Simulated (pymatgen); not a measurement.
# ZnFe₃C: X-ray and neutron lines compared

ZnFe₃C in the cubic space group Pm3̄m, a = 3.773 Å (computed by DFT). Both patterns were computed from this one structure by kinematic theory, for Cu Kα radiation (1.5418 Å) and neutrons of 2.0775 Å (nuclear scattering alone). The axis d doesn’t depend on the wavelength, so lines of the same planes stand at the same place.

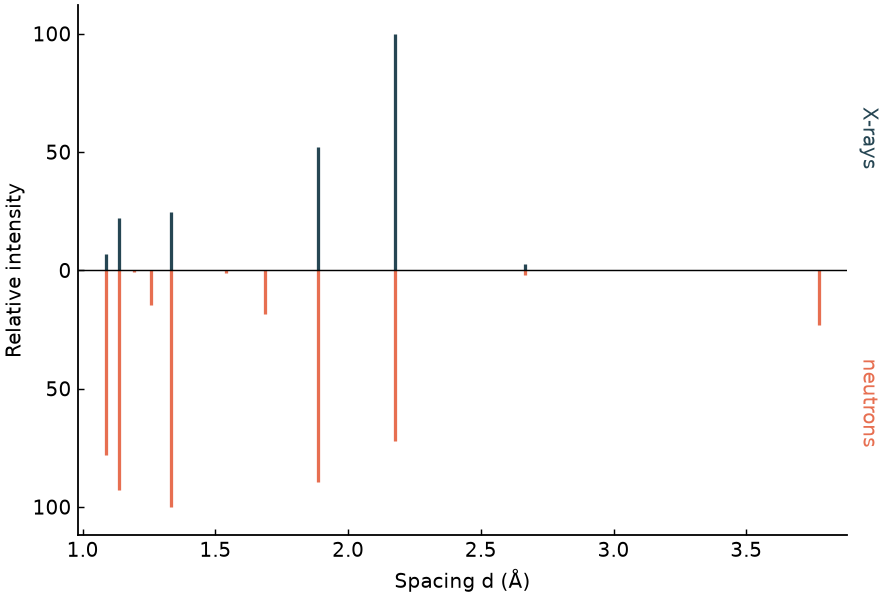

In the range that both cover, (111) (d = 2.178 Å) is the strongest line with X-rays and (220) (d = 1.334 Å) with neutrons. (220) goes from 25 % with X-rays to 100 % with neutrons. (111) goes from 100 % with X-rays to 72 % with neutrons. X-rays scatter from electrons, so Zn with 30 of them outweighs C with 6, and the atoms' scattering falls off towards small d. Neutrons scatter from nuclei, without such a fall-off, and with scattering lengths that have nothing to do with the number of electrons: 5.7 fm for Zn, 9.4 fm for Fe and 6.6 fm for C. The X-ray pattern was computed with B factors of 1.2 to 1.7 Å², the neutron pattern with B factors of 1.1 to 1.4 Å². Both patterns are scaled to their strongest line in the range shown; lines under about 2 % are missing. Whether ZnFe₃C takes this structure at room conditions isn't tested here.

What the underlying runs cost (pymatgen, ZnFe3C), all on 1 thread of Arm Neoverse V1, shared host:

| run | wall time |
| --- | --- |
| X-ray powder pattern | 1.5 s |
| neutron powder pattern | 1.5 s |
